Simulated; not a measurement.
# Ga_Al (0) in a 72-atom cell of AlN (P6_3mc)

How does the lattice of AlN (P6_3mc) respond to Ga_Al at charge 0, and which states lie at the filling edge? The model is a cell of 72 host atoms with 1 Al taken out and 1 Ga put in.

Calculated with an electronic-structure code; plane-wave PAW DFT, r2SCAN and HSE06; relaxation and single points of a defect supercell.

**1. Set-up**

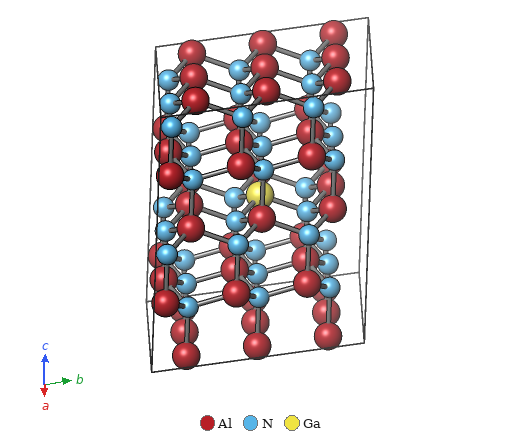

The starting structure, seen slightly off an axis (aluminium red, nitrogen blue, gallium yellow). Some periodic images of atoms are drawn too.

The cell holds 72 atoms: 35 Al, 36 N and 1 Ga. Its edges and angles: a = 9.320 Å, b = 9.320 Å, c = 9.956 Å, α = 90.0°, β = 90.0°, γ = 120.0°. It derives from AlN (space group P6_3mc). Nearest the centre at fractional (0.444, 0.556, 0.500): Ga34 at 0.00 Å, N11 at 1.89 Å, N43 at 1.89 Å, N35 at 1.89 Å, N40 at 1.90 Å, Al9 at 3.07 Å, Al13 at 3.07 Å, Al41 at 3.07 Å.

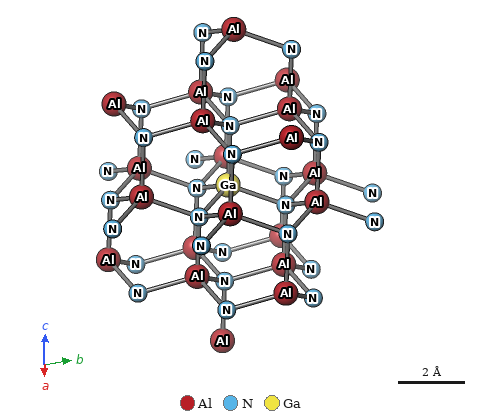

The atoms within 5 Å of the centre.

As a file:

```xyz
72
Lattice="9.3196 0.0000 0.0000 -4.6598 8.0710 0.0000 0.0000 0.0000 9.9565" Properties=species:S:1:pos:R:3 pbc="T T T"
Al    1.5533    0.8968    2.4852
Al    0.0000    1.7936    4.9743
N     1.5533    0.8968    4.3848
N     0.0000    1.7936    1.8957
Al    1.5533    0.8968    7.4634
Al    0.0000    1.7936    9.9525
N     1.5533    0.8968    9.3631
N     0.0000    1.7936    6.8739
Al    0.0000    3.5871    2.4852
Al   -1.5533    4.4839    4.9743
N     0.0000    3.5871    4.3848
N    -1.5533    4.4839    1.8957
Al    0.0000    3.5871    7.4634
Al   -1.5533    4.4839    9.9525
N     0.0000    3.5871    9.3631
N    -1.5533    4.4839    6.8739
Al   -1.5533    6.2774    2.4852
Al   -3.1065    7.1742    4.9743
N    -1.5533    6.2774    4.3848
N    -3.1065    7.1742    1.8957
Al   -1.5533    6.2774    7.4634
Al   -3.1065    7.1742    9.9525
N    -1.5533    6.2774    9.3631
N    -3.1065    7.1742    6.8739
Al    4.6598    0.8968    2.4852
Al    3.1065    1.7936    4.9743
N     4.6598    0.8968    4.3848
N     3.1065    1.7936    1.8957
Al    4.6598    0.8968    7.4634
Al    3.1065    1.7936    9.9525
N     4.6598    0.8968    9.3631
N     3.1065    1.7936    6.8739
Al    3.1065    3.5871    2.4852
Ga    1.5533    4.4839    4.9743
N     3.1065    3.5871    4.3848
N     1.5533    4.4839    1.8957
Al    3.1065    3.5871    7.4634
Al    1.5533    4.4839    9.9525
N     3.1065    3.5871    9.3631
N     1.5533    4.4839    6.8739
Al    1.5533    6.2774    2.4852
Al    0.0000    7.1742    4.9743
N     1.5533    6.2774    4.3848
N     0.0000    7.1742    1.8957
Al    1.5533    6.2774    7.4634
Al    0.0000    7.1742    9.9525
N     1.5533    6.2774    9.3631
N     0.0000    7.1742    6.8739
Al    7.7663    0.8968    2.4852
Al    6.2130    1.7936    4.9743
N     7.7663    0.8968    4.3848
N     6.2130    1.7936    1.8957
Al    7.7663    0.8968    7.4634
Al    6.2130    1.7936    9.9525
N     7.7663    0.8968    9.3631
N     6.2130    1.7936    6.8739
Al    6.2130    3.5871    2.4852
Al    4.6598    4.4839    4.9743
N     6.2130    3.5871    4.3848
N     4.6598    4.4839    1.8957
Al    6.2130    3.5871    7.4634
Al    4.6598    4.4839    9.9525
N     6.2130    3.5871    9.3631
N     4.6598    4.4839    6.8739
Al    4.6598    6.2774    2.4852
Al    3.1065    7.1742    4.9743
N     4.6598    6.2774    4.3848
N     3.1065    7.1742    1.8957
Al    4.6598    6.2774    7.4634
Al    3.1065    7.1742    9.9525
N     4.6598    6.2774    9.3631
N     3.1065    7.1742    6.8739
```

The host's dielectric constants go in as inputs: (4.49, 4.49, 4.72) for the electrons alone, (8.15, 8.15, 9.65) with the ions, computed on the host (DFPT, PBEsol, on the r2SCAN cell), and a cell off the functional's own equilibrium shifts the ionic part.

The cell's shortest repeat is 9.3 Å.

**2. Relaxing the atoms, r2SCAN**

Random displacements of about 0.05 Å break the site symmetry at the start, so that the relaxation can reach a distorted minimum if there is one. Forces are taken at one point at (¼, ¼, ¼).

File q0.relax/input.yaml:

```yaml
crystal:
  lattice:
    - [3.10652185, 3.0e-08, 0.0]
    - [-1.55326095, 2.69032682, 0.0]
    - [0.0, 0.0, 4.97823886]
  atoms:
    - { symbol: Al, position: [0.666667, 0.333333, 0.499203] }
    - { symbol: Al, position: [0.333333, 0.666667, 0.999203] }
    - { symbol: "N", position: [0.666667, 0.333333, 0.880797] }
    - { symbol: "N", position: [0.333333, 0.666667, 0.380797] }
  supercell: [3, 3, 2]
  defects: [{ substitution: { at: 33, symbol: Ga } }]
basis:
  ecutwfc: 500
  xc_grid: 2
hamiltonian:
  xc: r2scan
  pseudopotentials: { kind: paw, paw: { folder: soft_1 } }
kpoints:
  mp_grid: { grid: [1, 1, 1], shift: [0.25, 0.25, 0.25] }
scf:
  occupations: { method: fixed }
  max_iter: 60
output:
  forces: true
  charged_corrections:
    epsilon: [4.49, 4.49, 4.72]
    static_epsilon: [8.15, 8.15, 9.65]
    defect_position: [0.444444, 0.555556, 0.499602]
relax:
  f_tol: 0.02
  max_steps: 60
  random_displacement: { amplitude: 0.05, seed: 366 }
checkpoint:
  write: "../q0.relax.run"
  compress: false
  write_wavefunctions: true
  write_every: 100000
```

The run is started by

```
$ dft run input.yaml --threads 8 --pin off --max-ram 18841MiB --backend cpu --events-out ev --progress --plain --runs-dir out
```

Numbers of over 12 decimals in the logs are rounded to 6 here.

Log:

```text
[... repeated set-up lines and file paths are left out, and long positions are rounded to six places ...]
Engine: dft, aarch64-unknown-linux-gnu
Pseudopotentials: kind: paw
Pseudopotential: Al, paw, valence charge 3, recommended cutoff 500 eV (meta_gga), soft_1/Al.paw
Pseudopotential: N, paw, valence charge 5, recommended cutoff 500 eV (meta_gga), soft_1/N.paw
Pseudopotential: Ga, paw, valence charge 13, recommended cutoff 500 eV (meta_gga), soft_1/Ga.paw
Functional definition: r2SCAN
  parameter k0 = 0.174
  parameter k1 = 0.065
  parameter a1 = 4.9479
  exchange = r2scan_x(k0 = k0, k1 = k1, a1 = a1)
  correlation = r2scan_c
Crystal: 72 atoms, lattice volume = 748.907 Å³
Basis set: ecut = 500 eV, 18913 PW (Γ), exchange–correlation on 144×144×150 points (8 copies of the dense FFT grid, shifted against one another)
Bands: 221, of which v1, the nominal top of the filled ones, is band 149 counted from 1 (148 counted from 0)
Symmetry: 1 space group operations
k-points: 1
Non-local potential: Al, projectors of the file, l = 0: 2, l = 1: 2, l = 2: 1
Non-local potential: N, projectors of the file, l = 0: 2, l = 1: 2, l = 2: 1
Non-local potential: Ga, projectors of the file, l = 0: 2, l = 1: 2, l = 2: 3, l = 3: 1
PAW form: soft (Blöchl's): semilocal exchange-correlation on the pseudo side does not see the compensation charge
PAW frozen core: Al, regenerated for the run's functional (the file was generated under x = pbe(κ = 0.804, μ = 0.219515), c = pbe(β = 0.066725))
PAW frozen core: N, regenerated for the run's functional (the file was generated under x = pbe(κ = 0.804, μ = 0.219515), c = pbe(β = 0.066725))
PAW frozen core: Ga, regenerated for the run's functional (the file was generated under x = pbe(κ = 0.804, μ = 0.219515), c = pbe(β = 0.066725))
PAW one-centre angular grid: Al, 302 points (default); XC on 160 Gauss nodes
PAW one-centre angular grid: N, 302 points (default); XC on 160 Gauss nodes
PAW one-centre angular grid: Ga, 590 points (default); XC on 160 Gauss nodes
Initial density: superposition of atomic densities (chi_scale 0.1, normalization cell, long waves kept (reshape's long-wave potential 0.22 eV rms))
Initial wavefunctions: pseudopotential atomic-orbital guess
Functional: x = r2scan, c = r2scan; τ floored in thin density (d = 2e-4 eV/Å³)
SCF iter   1: F=—  HF=-36709.074611 eV  |F-HF|=—  |Δ(HF+E_count)|=         —  Δρ=1.36e-1  dr2=1.67e2  dr2_τ=1.93e1  ethr=3.10e-3  ⟨swp⟩=6.0  Hψ=756  notcnv=0  defer=66
preconditioner: auto → Resta (q_TF=auto, 2.340 Å⁻¹)  ε∞=3.3  [insulator: Δε(μ)=6.682 eV  Ē_g=15.609 eV  n_scr=162 (ndim 8)  ℏωp=23.4 eV  f_vac=0.000  ε∞_Penn≈3.3]
SCF iter   2: F=—  HF=-36668.048994 eV  |F-HF|=—  |Δ(HF+E_count)|=    4.10e1  Δρ=4.75e-2  dr2=1.16e1  dr2_τ=3.67e0  ethr=3.10e-3  ⟨swp⟩=4.0  Hψ=485  notcnv=0  defer=66
SCF iter   3: F=—  HF=-36671.732806 eV  |F-HF|=—  |Δ(HF+E_count)|=    3.68e0  Δρ=2.40e-2  dr2=2.84e0  dr2_τ=1.52e-1  ethr=3.10e-3  ⟨swp⟩=3.0  Hψ=268  notcnv=0  defer=67
SCF iter   4: F=—  HF=-36672.005102 eV  |F-HF|=—  |Δ(HF+E_count)|=   2.72e-1  Δρ=2.88e-3  dr2=4.29e-2  dr2_τ=5.15e-3  ethr=9.53e-4  ⟨swp⟩=3.0  Hψ=378  notcnv=0  defer=66
SCF iter   5: F=—  HF=-36672.003995 eV  |F-HF|=—  |Δ(HF+E_count)|=   1.11e-3  Δρ=1.07e-3  dr2=8.21e-3  dr2_τ=1.38e-3  ethr=1.44e-5  ⟨swp⟩=2.0  Hψ=306  notcnv=0  defer=70
SCF iter   6: F=—  HF=-36672.001538 eV  |F-HF|=—  |Δ(HF+E_count)|=   2.46e-3  Δρ=2.58e-4  dr2=5.81e-4  dr2_τ=3.13e-5  ethr=2.75e-6  ⟨swp⟩=2.0  Hψ=366  notcnv=0  defer=70
SCF iter   7: F=—  HF=-36672.001507 eV  |F-HF|=—  |Δ(HF+E_count)|=   3.09e-5  Δρ=8.07e-5  dr2=3.04e-5  dr2_τ=1.82e-6  ethr=1.95e-7  ⟨swp⟩=2.0  Hψ=303  notcnv=0  defer=70
SCF iter   8: F=-36672.001503 eV  HF=-36672.001505 eV  |F-HF|=1.74e-6  |Δ(HF+E_count)|=   2.14e-6  Δρ=2.57e-5  dr2=4.00e-6  dr2_τ=3.14e-7  ethr=3.36e-9  ⟨swp⟩=4.0  Hψ=636  notcnv=0
SCF 1 converged in 8 iterations: F = -36672.001503 eV  dr2 = 4.00e-6
  greatest PAW one-centre occupation: 0.995 electrons in one spin orbital (limit 2), on the Ga atom at site 33 (counted from 0), in its partial waves of l = 2
relax step   1: F+E_penalty+E_count = -36672.00150310 eV  Δ(F+E_penalty+E_count) = +0.000e0 eV  max|allowed force component| = 2.547e0 eV/Å  Δτ_max = 0.0000 Å  (8 SCF iters, dr2 threshold 1.00e-5 eV, accepted)
[... the SCF cycles and remarks between the steps are left out from here to the last step ...]
relax step   2: F+E_penalty+E_count = -36673.79105742 eV  Δ(F+E_penalty+E_count) = -1.790e0 eV  max|allowed force component| = 1.209e0 eV/Å  Δτ_max = 0.0548 Å  (6 SCF iters, dr2 threshold 1.00e-4 eV, accepted)
relax step   3: F+E_penalty+E_count = -36674.38503150 eV  Δ(F+E_penalty+E_count) = -5.940e-1 eV  max|allowed force component| = 9.861e-2 eV/Å  Δτ_max = 0.0506 Å  (5 SCF iters, dr2 threshold 9.14e-5 eV, accepted)
relax step   4: F+E_penalty+E_count = -36674.38816377 eV  Δ(F+E_penalty+E_count) = -3.132e-3 eV  max|allowed force component| = 2.446e-2 eV/Å  Δτ_max = 0.0052 Å  (5 SCF iters, dr2 threshold 6.08e-7 eV, accepted)
SCF iter   1: F=—  HF=-36674.388801 eV  |F-HF|=—  |Δ(HF+E_count)|=         —  Δρ=7.77e-5  dr2=4.27e-5  dr2_τ=1.01e-4  ethr=1.97e-7  ⟨swp⟩=4.0  Hψ=430  notcnv=0  defer=70
SCF iter   2: F=—  HF=-36674.388293 eV  |F-HF|=—  |Δ(HF+E_count)|=   5.09e-4  Δρ=4.01e-5  dr2=1.16e-5  dr2_τ=3.25e-7  ethr=1.43e-8  ⟨swp⟩=3.0  Hψ=380  notcnv=0  defer=66
SCF iter   3: F=—  HF=-36674.388291 eV  |F-HF|=—  |Δ(HF+E_count)|=   1.50e-6  Δρ=1.35e-5  dr2=1.14e-6  dr2_τ=2.05e-7  ethr=3.89e-9  ⟨swp⟩=2.0  Hψ=298  notcnv=0  defer=66
SCF iter   4: F=-36674.388291 eV  HF=-36674.388291 eV  |F-HF|=6.65e-9  |Δ(HF+E_count)|=   1.36e-7  Δρ=4.09e-6  dr2=8.75e-8  dr2_τ=4.04e-9  ethr=3.36e-11  ⟨swp⟩=2.0  Hψ=677  notcnv=0
SCF 5 converged in 4 iterations: F = -36674.388291 eV  dr2 = 8.75e-8
relax step   5: F+E_penalty+E_count = -36674.38829124 eV  Δ(F+E_penalty+E_count) = -1.275e-4 eV  max|allowed force component| = 9.610e-3 eV/Å  Δτ_max = 0.0012 Å  (4 SCF iters, accepted)
NSCF: frozen V_eff on 1 k-points
the band table was solved once a step of the walk had ended and its energy, with any forces and stress, was formed, with the checks that follow a solve (1222 applications of the Hamiltonian). They found nothing against the state; [...]
iter 1 solved again at ethr=2.94e-11 eV; its pass at ethr=3.10e-3 eV (dr2=8.75e-8 eV) is discarded
SCF iter   1: F=—  HF=-36674.388291 eV  |F-HF|=—  |Δ(HF+E_count)|=         —  Δρ=4.09e-6  dr2=8.76e-8  dr2_τ=4.04e-9  ethr=2.94e-11  ⟨swp⟩=1.0  Hψ=617  notcnv=0
SCF iter   2: F=-36674.388291 eV  HF=-36674.388291 eV  |F-HF|=6.71e-9  |Δ(HF+E_count)|=   1.04e-8  Δρ=2.30e-6  dr2=2.98e-8  dr2_τ=9.30e-10  ethr=2.94e-11  ⟨swp⟩=3.0  Hψ=522  notcnv=0
SCF 6 converged in 2 iterations: F = -36674.388291 eV  dr2 = 2.98e-8
NSCF: frozen V_eff on 1 k-points
the band table was solved once a step of the walk had ended and its energy, with any forces and stress, was formed, with the checks that follow a solve (797 applications of the Hamiltonian). They found nothing against the state; [...]
SCF converged after 2 iterations
Free energy (F): -36674.388291 eV
Harris-Foulkes:  -36674.388291 eV  (|F-HF|=6.71e-9)
Internal energy: -36674.388291 eV  (E = F + TS)
E sigma→0 (E₀):  -36674.388291 eV
Fermi energy:    6.785037 eV
--- Per-component energies (eV) ---
  E_band       = 372.815319
  E_kinetic    = 5765.537312
  E_local      = -9662.987564  (includes V_loc(G=0)·N_el)
  E_nonlocal   = 1473.984718
  E_hartree    = 4075.838000
  E_xc         = -3488.449929
  E_vxc        = -4269.146975  (∫ρ·V_xc dr)
  E_paw        = -23316.330078  (= ΣΔE_a)
  E_vpaw       = -1314.107739  (= ΣTr[D̂ρ^β])
  E_aug_tail   = 0.000485  (compensation charges beyond the density's cutoff)
  E_vtau       = 227.858102  (kinetic-family band-sum trace: ∫τ·v_τ [+ j·A + Jᵃ·Aᵃ] dr)
  E_ewald      = -11518.160054
  E_core_change = -3.821182  (= ΣΔE_core)
  E_smearing   = -0.000000  (= −TS)
  E_closure    = 0.000000  (closes the sum)
  Σ components = -36674.388291   (vs F -36674.388291, Δ=0.00e0)
--- Forces (eV/Å), atoms counted from 1 ---
  atom   1  Al    -0.00112012    -0.00010062     0.00324199
  atom   2  Al     0.00195170     0.00065495     0.00099351
  [... 6 atoms left out ...]
  atom   9  Al     0.00129302     0.00031407    -0.00149769
  [... 1 atom left out ...]
  atom  11  N     -0.00031143    -0.00035173     0.00143286
  [... 1 atom left out ...]
  atom  13  Al    -0.00036127     0.00231502    -0.00254864
  [... 20 atoms left out ...]
  atom  34  Ga     0.00354316     0.00040294    -0.00987592
  atom  35  N     -0.00483577     0.00076445     0.00295712
  [... 1 atom left out ...]
  atom  37  Al    -0.00085124     0.00092013    -0.00212157
  [... 2 atoms left out ...]
  atom  40  N     -0.00047439    -0.00033640     0.00638729
  atom  41  Al     0.00080778    -0.00039816    -0.00589566
  [... 1 atom left out ...]
  atom  43  N     -0.00025604    -0.00257098     0.00460402
  [... 1 atom left out ...]
  atom  45  Al     0.00017533    -0.00111818    -0.00029006
  [... 27 atoms left out ...]
  max |Σ_I F_I| component: 1.07e-2 eV/Å
--- Band table (eV) ---
  k-point 0: bands = ["-8.6899", "-8.3790", "-8.3564", "-8.2556", [... 213 left out ...] "17.8351", "17.8488", "17.8902", "17.9165"]
--- Relaxed structure (5 steps of the walk, 5 accepted, 0 SCFs on fresh bases) ---
  F+E_penalty+E_count = -36674.38829124 eV   max|allowed force component| = 9.610e-3 eV/Å
  atoms:
    - { symbol: Al, position: [0.222191, 0.111673, 0.249979] }
    - { symbol: Al, position: [0.110347, 0.222012, 0.500129] }
    [... 6 atoms left out ...]
    - { symbol: Al, position: [0.221627, 0.444699, 0.248940] }
    [... 1 atom left out ...]
    - { symbol: N, position: [0.216534, 0.442308, 0.438935] }
    [... 1 atom left out ...]
    - { symbol: Al, position: [0.221262, 0.444541, 0.751335] }
    [... 20 atoms left out ...]
    - { symbol: Ga, position: [0.444210, 0.556331, 0.500735] }
    - { symbol: N, position: [0.557901, 0.442685, 0.438926] }
    [... 1 atom left out ...]
    - { symbol: Al, position: [0.555970, 0.444584, 0.751294] }
    [... 2 atoms left out ...]
    - { symbol: N, position: [0.444544, 0.555994, 0.696394] }
    - { symbol: Al, position: [0.555863, 0.778931, 0.248964] }
    [... 1 atom left out ...]
    - { symbol: N, position: [0.558253, 0.784033, 0.438926] }
    [... 1 atom left out ...]
    - { symbol: Al, position: [0.555998, 0.779291, 0.751314] }
    [... 27 atoms left out ...]
```

Run time: 39 s. Hardware: 8 threads of Arm Neoverse V2, shared host; peak memory 1.7 GiB; 4.7 min of CPU time.

Step by step:

| step | energy less that of the first step (eV) | largest force component (eV/Å) |
| --- | --- | --- |
| 1 | 0.0000 | 2.5470 |
| 2 | -1.7896 | 1.2091 |
| 3 | -2.3835 | 0.0986 |
| 4 | -2.3867 | 0.0245 |
| 5 | -2.3868 | 0.0096 |

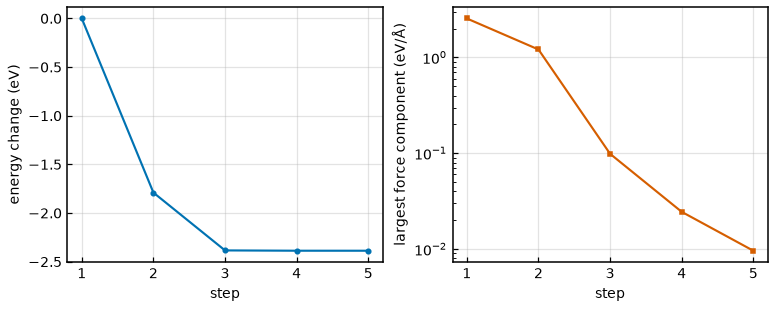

Energy and largest force along the relaxation.

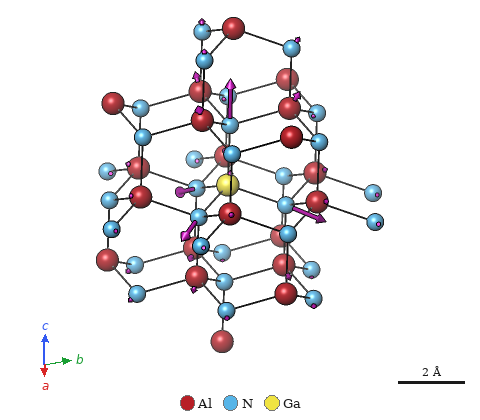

Displacements in the relaxation from the typed sites near the centre, exaggerated, the mean shift taken out; the longest in the cell stands for 0.06 Å.

The atoms that moved most (Å, from the sites as typed, ahead of the random displacement, the mean shift of all atoms taken out):

| atom | dx | dy | dz | length |
| --- | --- | --- | --- | --- |
| N40 | 0.002 | -0.001 | 0.056 | 0.056 |
| N43 | -0.001 | 0.046 | -0.018 | 0.049 |
| N11 | -0.040 | -0.022 | -0.018 | 0.049 |
| N35 | 0.033 | -0.019 | -0.018 | 0.043 |
| Al13 | -0.006 | -0.004 | 0.014 | 0.015 |
| Al45 | 0.000 | 0.007 | 0.013 | 0.015 |
| Al37 | 0.006 | -0.004 | 0.013 | 0.015 |
| Al9 | -0.004 | -0.003 | -0.010 | 0.011 |

The largest force component ends at 0.0096 eV/Å, within the tolerance of 0.02 eV/Å. The energy fell by 2.39 eV, counted from the randomly displaced start.

Neighbours of Ga34 at the end:

```
atom  distance (Å)
 N35         1.935
 N11         1.938
 N43         1.938
 N40         1.948
Al45         3.076
Al13         3.076
Al37         3.079
Al41         3.084
 Al9         3.084
Al33         3.086
 N36         3.087
Al10         3.111
Al42         3.111
 Al2         3.114
Al66         3.114
Al26         3.115
```

[end of part 1 of 2]

[Logs are printed without paths, hosts, clocks, repeated set-up lines and the standing remarks that a program may print on its own settings, such as how far it seeks lower states.]

[Hosts, paths, dates, database ids (printed as entryN), source tags and the programs' standing remarks are cut or masked in the printed files.]

[A defect's name tells the site on which it was built; relaxed atoms can leave that site.]

[For some hosts the program warned that the k-mesh of the response run may be too coarse for force constants and the static dielectric constant; such warnings are not shown here.]
